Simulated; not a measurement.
The system is MgO (Periclase), space group Fm-3m.

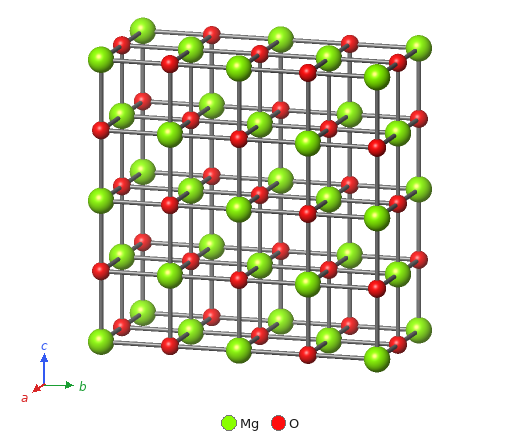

The structure (magnesium green, oxygen red). 1×2×2 conventional cells are drawn. Some periodic images of atoms are drawn too.

Symmetry: Fm-3m, No. 225, cubic system. Conventional cell: a = 4.214 Å, b = 4.214 Å, c = 4.214 Å, α = 90.00°, β = 90.00°, γ = 90.00°. Nearest to Mg lie 6 O at 2.11 Å. O has 6 Mg at 2.11 Å nearest. Farther neighbours and most contacts between anions are not listed.

```yaml
crystal:
  lattice:
    - [0.00000, 2.10711, 2.10711]
    - [2.10711, 0.00000, 2.10711]
    - [2.10711, 2.10711, 0.00000]
  atoms:
    - { symbol: Mg, position: [0.00000, 0.00000, 0.00000] }
    - { symbol: O, position: [0.50000, 0.50000, 0.50000] }
```

Method: DFT PBEsol, scalar-relativistic, plane waves, PAW. Run with cutoff 420 eV, 12×12×12 k-mesh, fixed occupations, search for lower states off, 4×4×4 q-mesh, PAW set soft 2.

The database entry behind the starting cell differs from later determinations by our own check (about 0.1 % long), so it need not match the best structure at ambient conditions.

Question: Predict the Born charge (rows field, columns displacement).

Neutrality makes the Born charges add up to zero. The most electronegative element, O, alone carries negative charge. Mean Born charge (rows field, columns displacement): Mg1 1.98, O2 -1.98 e.

Born charge (rows field, columns displacement) (e), principal values of the symmetric part by kind of site:

| atom | atoms with these values | low | middle | high | mean |
| --- | --- | --- | --- | --- | --- |
| Mg1 | 1 | 1.98 | 1.98 | 1.98 | 1.98 |
| O2 | 1 | -1.98 | -1.98 | -1.98 | -1.98 |

In full for Mg1:

```
1.98 0.00 0.00
0.00 1.98 0.00
0.00 0.00 1.98
```

Measured cost of this study's runs, whether or not they are used above (PBEsol, MgO, 2 atoms, cutoff 420 eV), all on 4 threads of Arm Neoverse V2, shared host:

| run | k-mesh | q-mesh | runs | wall time |
| --- | --- | --- | --- | --- |
| SCF | 8×8×8 | – | 1 | 0.73 s |
| cell relaxation | 10×10×10 | – | 1 | 1.1 s |
| cell relaxation | 12×12×12 | – | 1 | 0.96 s |
| DFPT phonons | 12×12×12 | 4×4×4 | 6 | 54 to 70 s each |
| SCF | 12×12×12 | – | 5 | 0.36 to 0.55 s each |

[Logs are printed without paths, hosts, clocks, repeated set-up lines and the standing remarks that a program may print on its own settings, such as how far it seeks lower states.]

[Hosts, paths, dates, database ids (printed as entryN), source tags and the programs' standing remarks are cut or masked in the printed files.]

[A step with changed settings may run another functional than the one named; its input shows which.]
